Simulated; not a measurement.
# B_O in SiO2 (P3_121), charge −1, part 2 of 2

Wanted: the geometry of B_O at charge −1 in SiO2 (P3_121), and the states that it brings. We take a cell of 72 host atoms with 1 O taken out and 1 B put in.

Plane-wave PAW DFT, r2SCAN; relaxation and single points of a defect supercell at fixed charge in a uniform background.

So far: The starting structure; Relaxation, r2SCAN.

## 2. Relaxation, r2SCAN (continued)

Level of this step: plane-wave PAW DFT, r2SCAN; relaxation of all atoms of a defect supercell at fixed charge in a uniform background; PAW set soft_1.

Relaxation path:

| step | energy less that of the first step (eV) | largest force component (eV/Å) |
| --- | --- | --- |
| 1 | 0.0000 | 8.4129 |
| 2 | -3.5974 | 4.0532 |
| 3 | -5.5367 | 1.7259 |
| 4 | -5.8280 | 0.7743 |
| 5 | -5.8842 | 0.1027 |
| 6 | -5.8856 | 0.1050 |
| 7 | -5.8886 | 0.0192 |
| 8 | -5.8886 | 0.0193 |

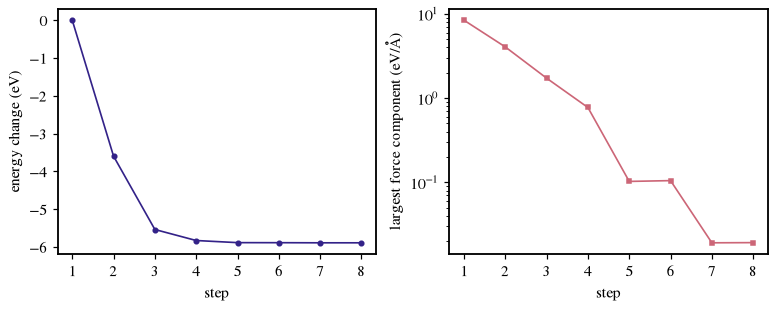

Energy and largest force along the relaxation.

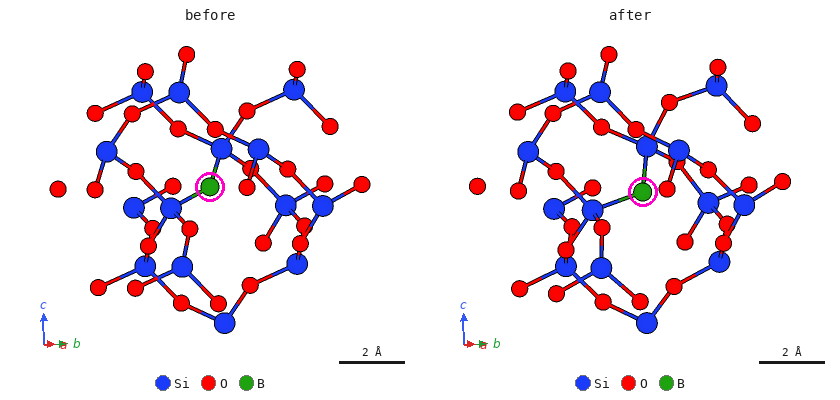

Before and after: the atoms that start within 5 Å of the centre. B14, which moves most, is ringed if it is among them. Bonds to atoms that aren't drawn are left out.

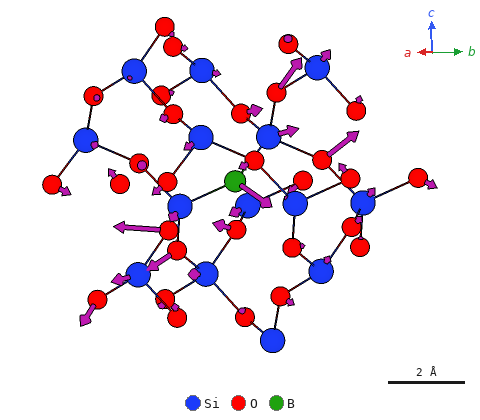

Displacements in the relaxation from the typed sites near the centre, exaggerated, the mean shift taken out; the longest in the cell stands for 0.39 Å. Bonds to atoms that aren't drawn are left out.

The atoms that moved most (Å, from the sites as typed, ahead of the random displacement, the mean shift of all atoms taken out):

| atom | dx | dy | dz | length |
| --- | --- | --- | --- | --- |
| B14 | 0.131 | 0.318 | -0.181 | 0.389 |
| O9 | 0.181 | -0.338 | 0.034 | 0.385 |
| O35 | -0.264 | 0.085 | 0.237 | 0.365 |
| O34 | -0.201 | 0.193 | 0.191 | 0.338 |
| O4 | 0.146 | -0.157 | -0.127 | 0.249 |
| O8 | 0.168 | -0.053 | -0.170 | 0.245 |
| O40 | 0.185 | -0.052 | -0.125 | 0.230 |
| Si30 | -0.097 | 0.144 | 0.044 | 0.179 |

The largest force component ends at 0.0193 eV/Å, within the tolerance of 0.02 eV/Å. The energy fell by 5.89 eV, counted from the randomly displaced start.

Neighbours of B14 at the end:

| atom | distance (Å) |
| --- | --- |
| Si10 | 1.862 |
| Si30 | 1.867 |
| O34 | 2.888 |
| O9 | 2.919 |
| O16 | 2.940 |
| O35 | 2.953 |
| O4 | 2.976 |
| O15 | 3.020 |

## 3. Single point on the relaxed structure

Defect states can disperse in a cell of this size, so the energy is taken again at a 2×2×2 shifted mesh, on the relaxed structure. This run also reports how far each state near the gap is spread, and the spin density at the nuclei.

The sampling is now a 2×2×2 shifted mesh.

qm1_M2.point/input.yaml

```yaml
crystal:
  checkpoint: "../qm1_M2.relax.run"
  host: checkpoint
total_charge: -1
basis:
  ecutwfc: 500
  xc_grid: 2
hamiltonian:
  xc: r2scan
  pseudopotentials: { kind: paw, paw: { folder: soft_1 } }
kpoints:
  mp_grid: { grid: [2, 2, 2], shift: [0.5, 0.5, 0.5] }
magnetization:
  spin_polarized: true
  initial_magnetization: 2
  spin_locking: { lock_magnetization: hard }
scf:
  occupations: { method: fermi_dirac, width: 0.01 }
  max_iter: 100
output:
  forces: true
  eigenvalues: true
  charged_corrections:
    epsilon: [2.49, 2.49, 2.52]
    static_epsilon: [4.64, 4.64, 4.86]
    defect_position: [0.293394, 0.427913, 0.558959]
  eigenstates: { localisation: true }
  populations: true
  efg: {}
  band_densities: [{ bands: [v1, v1] }, { bands: [c1, c1] }]
  write_density: true
  write_potential: true
  volumetric_format: npy
checkpoint:
  read: "../qm1_M2.relax.run"
  write: "../qm1_M2.point.run"
  compress: false
  write_wavefunctions: false
  write_every: 100000
```

Command:

```
> dft run input.yaml --threads 4 --pin off --max-ram 15073MiB --backend cpu --events-out ev --progress --plain --runs-dir out
```

Numbers of over 12 decimals in the logs are rounded to 6 here.

The program printed:

```text
[...]
crystal.checkpoint: the structure is that of <dir>, a `relax` run, at its step 8: its result, under r2scan at a charge of -1 e; 72 atoms read, 0 with a starting moment; crystal.structure_sha256 for this input is
[...]
Crystal: 72 atoms, lattice volume = 908.797 Å³
Basis set: ecut = 500 eV, 23025 PW (Γ), exchange–correlation on 144×144×160 points (8 copies of the dense FFT grid, shifted against one another)
Bands: 264, of which v1, the nominal top of the filled ones, is band 191 counted from 1 (190 counted from 0)
Symmetry: 1 space group operations
[...]
k-points: 4 of 8 (time reversal used)
[...]
Stability of the state it starts from, as read at its close in the collinear treatment: not read, because the mixer in use, unlike msr1, does not test its closes by its own steps (another_mixer); its run was given moments
Starting moments: Σ|m| = 2 μB on 72 of 72 sites; this step starts from the density that it was given
[...]
SCF iter   5: F=-42298.023466 eV  HF=-42298.023466 eV  |F-HF|=5.68e-9  |Δ(HF+E_count)|=   5.89e-8  Δρ=1.30e-6 (↑1.30e-6 ↓1.25e-6)  dr2=5.29e-8  dr2_τ=3.70e-10  dr2_m=5.65e-10  M=2.000 μB ∫|m|=2.085 μB  ethr=2.62e-11  ⟨swp⟩=13.4  Hψ=15318  notcnv=0
SCF 1 converged in 5 iterations: F = -42298.023466 eV  dr2 = 5.29e-8
[...]
this state was not tested for a lower state beside it, because the mixer in use, unlike msr1, does not test its closes by its own steps (another_mixer; see scf.mixing.algorithm and scf.lower_state_search)
SCF converged after 5 iterations
Magnetization: 2.0000 μB (192.0000 up, 190.0000 down)
Absolute magnetization: 2.0864 μB (∫|ρ↑−ρ↓|, with the PAW one-centre terms)
[...]
Per-site moments (μB) at R_I (Å): [(2.1473121245227416e-5, 0.664591), (-0.000247548, 0.662676), (1.3197623355411086e-5, 0.662686), [... 69 left out ...]
Free energy (F): -42298.023466 eV
[...]
Internal energy: -42298.023466 eV  (E = F + TS)
E sigma→0 (E₀):  -42298.023466 eV
Fermi energy:    7.178096 (↑ 7.612317, ↓ 6.184674) eV
[...]
--- Forces (eV/Å), atoms counted from 1 ---
  atom   1  Si    -0.00568392     0.00338711    -0.00808040
  atom   2  Si    -0.00239185     0.00222726    -0.00333418
  [... 1 atom left out ...]
  atom   4  O      0.00541201    -0.00108650    -0.00173593
  [... 4 atoms left out ...]
  atom   9  O      0.00544439    -0.01951074    -0.00016013
  atom  10  Si    -0.01287795     0.00663776    -0.00844055
  [... 3 atoms left out ...]
  atom  14  B     -0.01122201     0.01560007     0.01549638
  atom  15  O     -0.00654755     0.00105357     0.00668678
  atom  16  O      0.00098994     0.00020214    -0.00291757
  [... 13 atoms left out ...]
  atom  30  Si     0.01540438    -0.00916853    -0.01339482
  [... 3 atoms left out ...]
  atom  34  O     -0.00940076     0.00117859    -0.00400820
  atom  35  O      0.00763718     0.00547986     0.00212005
  [... 9 atoms left out ...]
  atom  45  O      0.00178293    -0.00187449    -0.00842058
  [... 27 atoms left out ...]
  max |Σ_I F_I| component: 1.80e-4 eV/Å
--- PAW observables at the nuclei: V_zz in 10²¹ V/m², potentials from the cell's mean, atoms counted from 1 ---
  [... 6 lines on atoms farther from the defect left out ...]
  atom   4  O  V_zz =    +8.134510   η = 0.3223   by run symmetry: allowed
            electrostatic potential = -619.794261 V   contact ρ = 2153.256373 e/Å³   contact ρ_s (e/Å³): all electrons +0.105467, valence +0.148537
  [... 8 lines on atoms farther from the defect left out ...]
  atom   9  O  V_zz =    +8.498766   η = 0.3035   by run symmetry: allowed
[...]
atom  10  Si V_zz =    -7.449459   η = 0.0558   by run symmetry: allowed
[...]
atom  14  B  V_zz =    -1.939935   η = 0.1225   by run symmetry: allowed
[...]
atom  15  O  V_zz =    +8.798313   η = 0.2991   by run symmetry: allowed
[...]
atom  16  O  V_zz =    +8.312055   η = 0.2744   by run symmetry: allowed
[...]
atom  30  Si V_zz =    -7.072366   η = 0.1399   by run symmetry: allowed
[...]
atom  34  O  V_zz =    +7.798237   η = 0.3169   by run symmetry: allowed
[...]
atom  35  O  V_zz =    +8.090411   η = 0.3964   by run symmetry: allowed
[...]
atom  45  O  V_zz =    +9.415589   η = 0.1258   by run symmetry: allowed
[...]
F Makov-Payne    = n/a  (the rows are of the electrons' constant alone; dft place-levels tells what screens the charge)
[...]
--- Band table (eV; the first three rows and the last of 8) ---
[...]
[... further k-points left out ...]
--- Löwdin populations: 72 sites ---
  site symbol       q [e]    m [muB]
     0     Si      2.2036     0.0001
     1     Si      2.2129    -0.0003
  [... 1 atom left out ...]
     3      O      6.7921     0.0251
  [... 4 atoms left out ...]
     8      O      6.7974     0.0101
     9     Si      2.5209     0.0534
  [... 3 atoms left out ...]
    13      B      3.8297     1.6558
    14      O      6.7887     0.0265
    15      O      6.7917     0.0257
  [... 13 atoms left out ...]
    29     Si      2.5246     0.0615
  [... 3 atoms left out ...]
    33      O      6.7920     0.0195
    34      O      6.7975     0.0200
  [... 9 atoms left out ...]
    44      O      6.7897     0.0052
  [... 27 atoms left out ...]
  spilling = 0.013651 (of n_electrons = 382.000000)
--- Band densities, each state counted as filled ---
  window                                       electrons  max residual (eV)  cut levels
  bands: [v1, v1]                    1.000000 + 1.000000             4.9e-4           0
  bands: [c1, c1]                    1.000000 + 1.000000             4.7e-4           0
```

The job ended after 4.2 min (4 threads of Arm Neoverse V1, shared host; peak memory 6.1 GiB; 16 min of CPU time).

The column dr2 measures how far the density is from self-consistency, as an energy; F and HF (Harris–Foulkes) agree once it is small.

Under r2SCAN at a 2×2×2 shifted mesh the largest force component on this structure is 0.02 eV/Å.

From eigenstates.tsv, first k-point; energies on the run's zero. The participation number counts the atoms that a state is spread over, of 72; bands count from 0.

| spin | band | energy (eV) | occupation | participation | largest share on | share |
| --- | --- | --- | --- | --- | --- | --- |
| down | 184 | 1.847 | 1.00 | 36.5 | O68 | 0.06 |
| down | 185 | 1.922 | 1.00 | 29.1 | O35 | 0.10 |
| down | 186 | 1.990 | 1.00 | 26.7 | O9 | 0.09 |
| down | 187 | 2.029 | 1.00 | 16.2 | O4 | 0.15 |
| down | 188 | 2.160 | 1.00 | 13.3 | O16 | 0.18 |
| down | 189 | 4.139 | 1.00 | 4.9 | B14 | 0.38 |
| down | 190 | 8.232 | 0.00 | 3.7 | B14 | 0.50 |
| down | 191 | 8.415 | 0.00 | 3.7 | B14 | 0.50 |
| down | 192 | 9.572 | 0.00 | 60.9 | B14 | 0.03 |
| down | 193 | 10.171 | 0.00 | 49.1 | O41 | 0.03 |
| down | 194 | 10.360 | 0.00 | 47.0 | O5 | 0.05 |
| up | 186 | 1.929 | 1.00 | 39.8 | O9 | 0.07 |
| up | 187 | 1.998 | 1.00 | 18.8 | O34 | 0.13 |
| up | 188 | 2.058 | 1.00 | 12.5 | O16 | 0.18 |
| up | 189 | 3.710 | 1.00 | 5.1 | B14 | 0.38 |
| up | 190 | 5.657 | 1.00 | 2.3 | B14 | 0.64 |
| up | 191 | 6.126 | 1.00 | 2.3 | B14 | 0.65 |
| up | 192 | 9.511 | 0.00 | 62.4 | O72 | 0.03 |
| up | 193 | 10.155 | 0.00 | 49.8 | O18 | 0.03 |
| up | 194 | 10.300 | 0.00 | 47.1 | O5 | 0.05 |
| up | 195 | 10.436 | 0.00 | 55.5 | O59 | 0.03 |
| up | 196 | 10.895 | 0.00 | 60.7 | O50 | 0.03 |

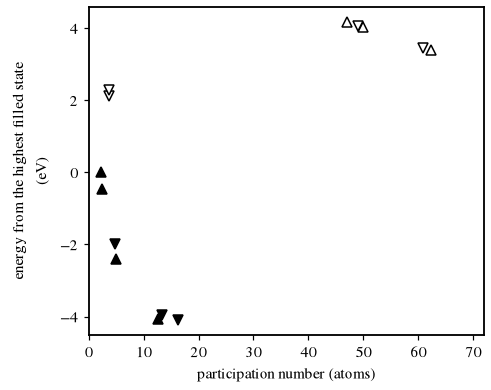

States next to the filling edge at the first k-point: energy against spread. Filled marks are occupied, open marks empty; triangles up and down are the spins.

Under r2SCAN at the first k-point of a 2×2×2 shifted mesh, the highest filled state is spin up, spread over 2 of 72 atoms, and the lowest empty one, 2.11 eV above it, is spin down, spread over 4 of 72 atoms.

Valence electrons by atom (Löwdin), nearest atoms first, with the excess over far atoms of the same element, which can also hold differences between inequivalent host sites (the log counts sites from 0):

| atom | distance from the centre (Å) | electrons | excess |
| --- | --- | --- | --- |
| B14 | 0.39 | 3.830 | - |
| Si10 | 1.69 | 2.521 | 0.315 |
| Si30 | 1.76 | 2.525 | 0.319 |
| O16 | 2.62 | 6.792 | -0.004 |
| O15 | 2.74 | 6.789 | -0.007 |
| O4 | 2.84 | 6.792 | -0.003 |
| O35 | 2.89 | 6.797 | 0.002 |
| O9 | 2.91 | 6.797 | 0.002 |

The largest moments in the atoms' spheres: B14 0.54, O15 0.02, O16 0.02, O4 0.02, O27 0.02, O35 0.02 μB.

Contact couplings A = (2/3) μ0 ge μB gN μN ρs / (2S h), for each element's most abundant magnetic isotope:

| atom | isotope | distance from the centre (Å) | contact spin density (e/Å³) | A (MHz) |
| --- | --- | --- | --- | --- |
| B14 | 11B | 0.39 | 1.54 | 163.6 |
| Si10 | 29Si | 1.69 | -0.550 | 36.2 |
| Si30 | 29Si | 1.76 | -0.405 | 26.6 |
| O16 | 17O | 2.62 | 0.388 | -17.4 |
| O26 | 17O | 3.38 | 0.304 | -13.7 |
| O15 | 17O | 2.74 | 0.286 | -12.9 |
| O27 | 17O | 3.42 | 0.190 | -8.5 |
| O35 | 17O | 2.89 | 0.186 | -8.3 |
| O58 | 17O | 3.60 | 0.161 | -7.2 |
| O70 | 17O | 3.58 | 0.146 | -6.5 |

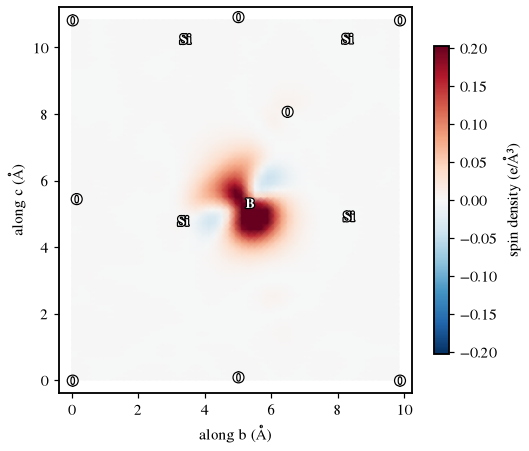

Spin density in the bc plane at fractional x = 0.293, through the centre, with atoms of Si and O and B within 0.45 Å of it.

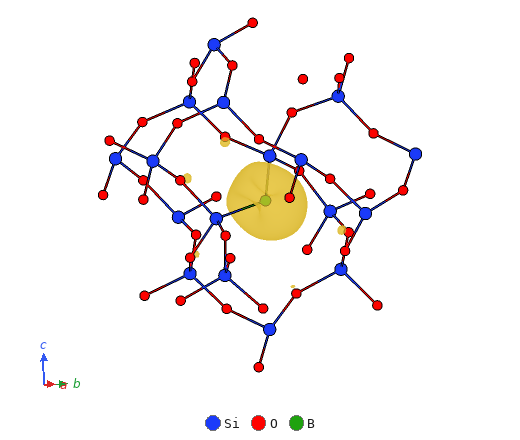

Surface of spin density = 0.075 e/Å³, which holds about 50 % of the integral of its size. Atoms within 5.5 Å of the centre are drawn. Bonds to atoms that aren't drawn are left out.

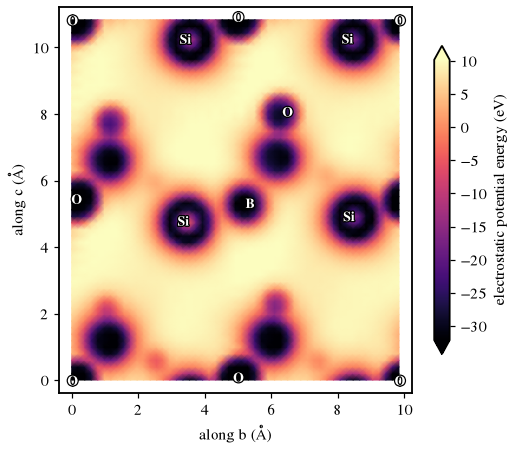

Electrostatic potential energy in the bc plane at fractional x = 0.293, through the centre, with atoms of Si and O and B within 0.45 Å of it. With pseudopotentials it is smooth inside the atoms' cores, unlike the true potential.

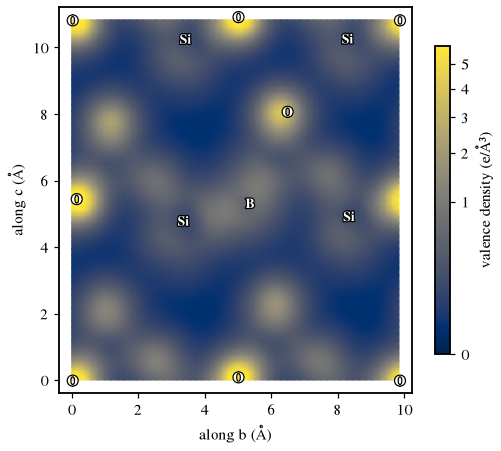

Valence density in the bc plane at fractional x = 0.293, through the centre, with atoms of Si and O and B within 0.45 Å of it. It is the smooth field of the valence electrons, not physical close to the nuclei. The colour scale is stretched toward low values.

From the caveats of place-levels on the r2SCAN run of this state at a 2×2×2 shifted mesh, each cut to its opening words:

- charge −1 (2 μB): its displacements don't fall off away from the defect: farther atoms stand 0.035 Å off the host's places
- charge −1 (2 μB): flagged: stability check not made

## 4. Outcome

```
charge                                                                 : −1
total moment                                                           : 2.00 μB, locked in the input
energy gained in the first finished relaxation of this state as set up : 5.89 eV, from the randomly displaced start
largest displacement from the ideal sites                              : 0.39 Å
neighbours of B14                                                      : Si 1.86, Si 1.87, O 2.89, O 2.92, O 2.94, O 2.95, O 2.98 Å
correction by place-levels, image charge and alignment (r2SCAN)        : 0.38 eV
move of B14 off its site                                               : 0.39 Å
highest filled state at the first k-point                              : spin up, spread over 2 of 72 atoms
lowest empty state at the first k-point                                : 2.11 eV above it, spin down, spread over 4 of 72 atoms
largest contact hyperfine coupling                                     : 164 MHz (11B, B14)
```

In words: At charge −1 the cell relaxes by 5.89 eV from its start (a figure that depends in part on that start) in its first finished relaxation; after the last one (r2SCAN) atoms stand up to 0.39 Å from the ideal sites; at the first k-point the highest filled state is spread over 2 of 72 atoms and the lowest empty one lies 2.11 eV above it. place-levels (r2SCAN) holds charge −1 at 2 μB (lowest) and 0 μB (0.33 eV over the lowest), and puts (0/−1) at 4.45 eV and (−1/−2) at 5.10 eV above the valence top, with a gap of 6.60 eV. The energy fell by 5.889 eV from the randomly displaced start; against the sites as typed, B14 ends farthest off, by 0.39 Å, once the mean shift is taken out. Against a neutral run at the same places, place-levels reads the difference in charge as narrow (0.89 Å where it is widest against the cell, wide from 1.48 Å); the carrier so read can be that of either run. Limits: r2SCAN makes the gap too small and tends to spread out bound carriers.

[Logs are printed without paths, hosts, clocks, repeated set-up lines and the standing remarks that a program may print on its own settings, such as how far it seeks lower states.]

[Hosts, paths, dates, database ids (printed as entryN), source tags and the programs' standing remarks are cut or masked in the printed files.]

[A defect's name tells the site on which it was built; relaxed atoms can leave that site.]

[For some hosts the program warned that the k-mesh of the response run may be too coarse for force constants and the static dielectric constant; such warnings are not shown here.]
